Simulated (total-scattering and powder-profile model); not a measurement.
# VCu₃O₄: the same G(r) from short and from long data

VCu₃O₄ (space group I4̄2m, No. 121), a = 4.591 Å and c = 9.038 Å (computed by DFT). G(r) was computed from the structure for X-rays, with the data cut at Q = 8 and 16 Å⁻¹.

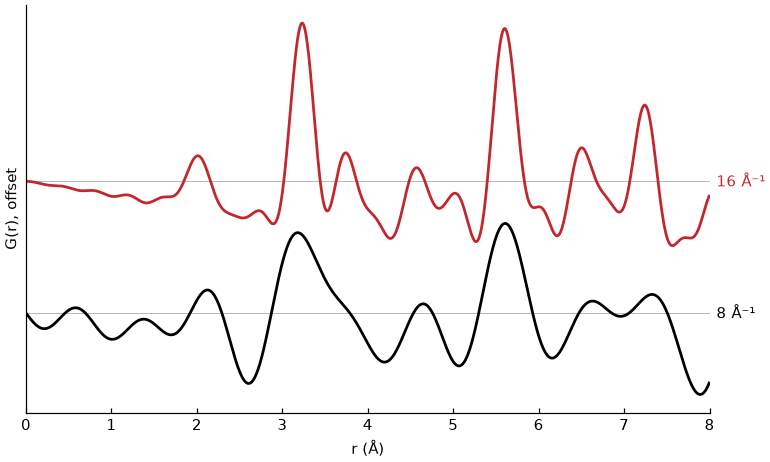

Two distances can be told apart only if they differ by about π/Q_max, which is 0.39 Å at 8 Å⁻¹ and 0.20 Å at 16 Å⁻¹. The cut also leaves ripples around every peak, with a period of about 2π/Q_max, 0.79 Å in the lowest curve. They are no distances, though they look like small peaks. The structure is taken as given: this run doesn't tell whether it is the form that the compound takes at room conditions.
